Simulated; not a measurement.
Take the following structure.

```
La O
1.0
     3.88269    0.00000    0.00000
    -1.94134    3.36251    0.00000
     0.00000    0.00000    5.95157
La O
2 3
Direct
  0.66667 0.33333 0.75601
  0.33333 0.66667 0.24399
  0.66667 0.33333 0.35346
  0.33333 0.66667 0.64654
  0.00000 0.00000 0.00000
```

> Interpret the file: composition, symmetry and coordination.

Formula: La2O3. Its lattice is primitive hexagonal, its space group P-3m1 (No. 164). With Z = 1, the cell contains 2 La, 3 O. Every La atom has seven O at 2.33 to 2.67 Å as neighbours. O takes two kinds of site: 2d with four La in a tetrahedral arrangement at 2.33 to 2.40 Å; 1a with six La in an octahedral arrangement at 2.67 Å. The bonds build a three-dimensional framework.

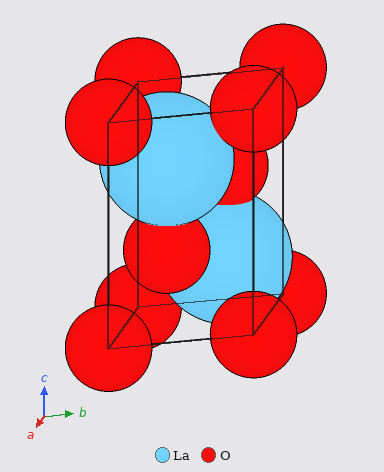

The image is a space-filling drawing of a crystal, viewed slightly off an axis. The outline marks the conventional unit cell. Colours: lanthanum blue, oxygen red.

Origin of the cell: a structure based on an entry of the Materials Project. A relaxation with the program, DFT LDA, scalar-relativistic, plane waves, PAW gave the geometry drawn.

The LDA cell relaxation behind this (5 atoms in its input) needed 24 s of wall time on 4 threads of Intel Xeon at 2.5 GHz (Skylake/Cascade Lake), with a peak memory of 0.46 GiB. Command: `dft run input.yaml --threads 4 --pin off --max-ram 8192MiB --backend cpu --events-out ev --progress --plain --runs-dir out`. The host was shared, and the program was a development build.
